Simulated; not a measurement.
# CaGa₂As₂: crystal structure

CaGa₂As₂, trigonal, space group R3̄m (No. 166), with a = 3.986 Å and c = 24.979 Å. The picture shows the structure after relaxing cell and atoms with r²SCAN.

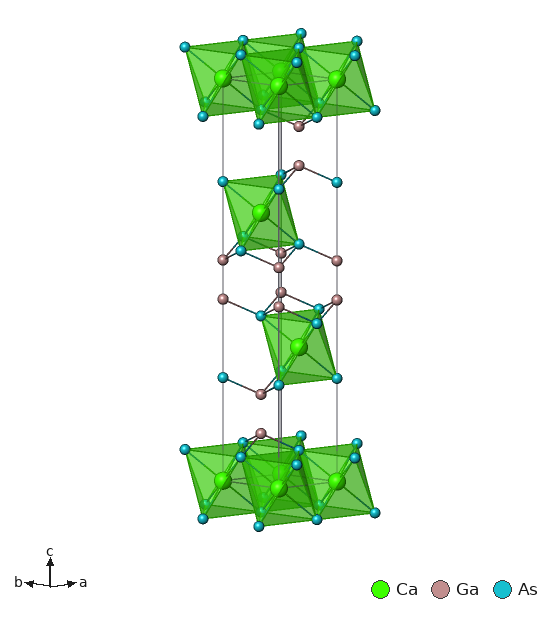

The Ca atoms sit inside the shaded polyhedra. Thin lines mark the conventional cell. Atoms beyond the cell are drawn where they complete the neighbours of those inside.

Around each Ca lie six As, at the corners of a distorted octahedron, 3.00 Å away. Each Ga has three As neighbours, 2.52 Å away. The CaAs₆ octahedra share edges with one another. Each As is bound to three Ca and three Ga. The bonds drawn link the atoms into layers; none run from one layer to the next.

With 3 formula units in a cell of 343.7 Å³ the density is 4.77 g/cm³. The structure is taken as given: this run doesn't tell whether it is the form that the compound takes at room conditions.

Measured cost: 64 s on 4 threads of Arm Neoverse V2, shared host (cell relaxation, r2SCAN, CaGa2As2, 5 atoms, k-mesh 11×11×11, cutoff 500 eV).
